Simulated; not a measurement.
# The crystal structure of NbBr₅

NbBr₅ (space group Pnma, No. 62), a = 13.134 Å, b = 18.732 Å and c = 6.155 Å. The picture shows the structure after relaxing cell and atoms with PBEsol.

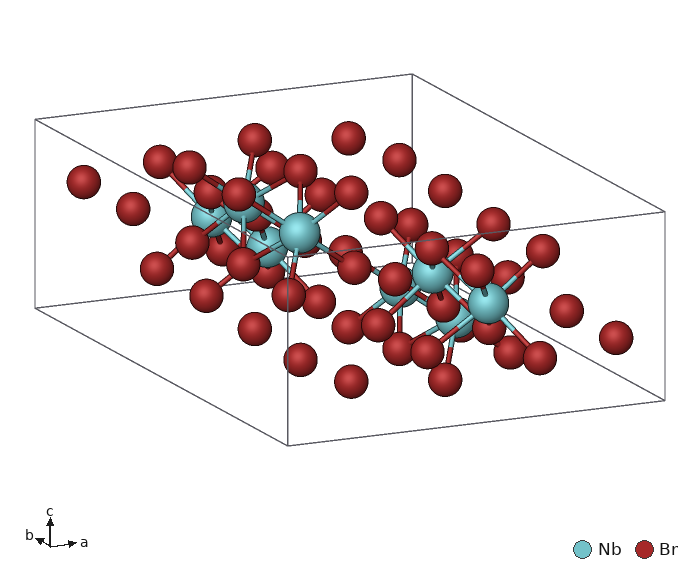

The frame is the conventional cell. Atoms beyond the cell are drawn where they complete the neighbours of those inside.

Around each Nb lie six Br, at the corners of a distorted octahedron, four at 2.42–2.47 Å and two at 2.69 Å. The NbBr₆ octahedra share edges with one another. The bonds drawn end within small groups of atoms, which aren't bound to one another.

The conventional cell holds 8 formula units in 1514.4 Å³, which makes a density of 4.32 g/cm³. The run says nothing on whether this crystal structure is the stable one.

The run (cell relaxation, PBEsol, NbBr5, 48 atoms, k-mesh 2×2×4, cutoff 420 eV) took 12 min on 4 threads of Arm Neoverse V2, shared host.
